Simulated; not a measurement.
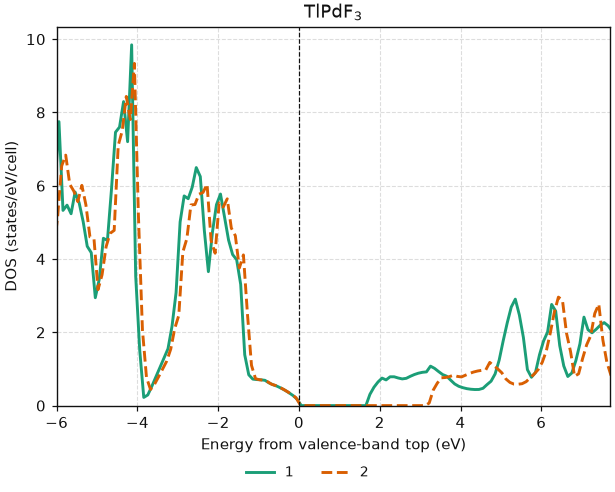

Total densities of states of TlPdF3, space group P1 (No. 1), 5 atoms in the cell, TlPdF3 type, by two methods on the same cell. Each is counted from its own valence-band top.

Question: Which curve is which? The methods: HSE06 form with screening 0.15 1/A, r2SCAN0.

Answer: 1 is HSE06 form with screening 0.15 1/A; 2 is r2SCAN0. HSE06 form with screening 0.15 1/A gives a gap of 1.71 eV and r2SCAN0 gives a gap of 3.25 eV.

Settings. HSE06 form with screening 0.15 1/A: DFT HSE06 form with screening 0.15 1/A, scalar-relativistic, plane waves, PAW, spin-polarised, 4×4×4 k mesh, 420 eV cutoff, Gaussian smearing of 0.05 eV. r2SCAN0: DFT r2SCAN0, scalar-relativistic, plane waves, PAW, spin-polarised, 4×4×4 k mesh, 500 eV cutoff, Gaussian smearing of 0.05 eV.

Spin-orbit coupling is left out, which matters for Tl.

Of two timed runs behind this (inputs of 5 atoms), the shorter took 2.8 min of wall time and the longer 5.7 min, on 4 threads of Arm Neoverse V1. Of these: r2SCAN0 single point, 5.7 min. The hosts were shared with other jobs. The program was a development build.
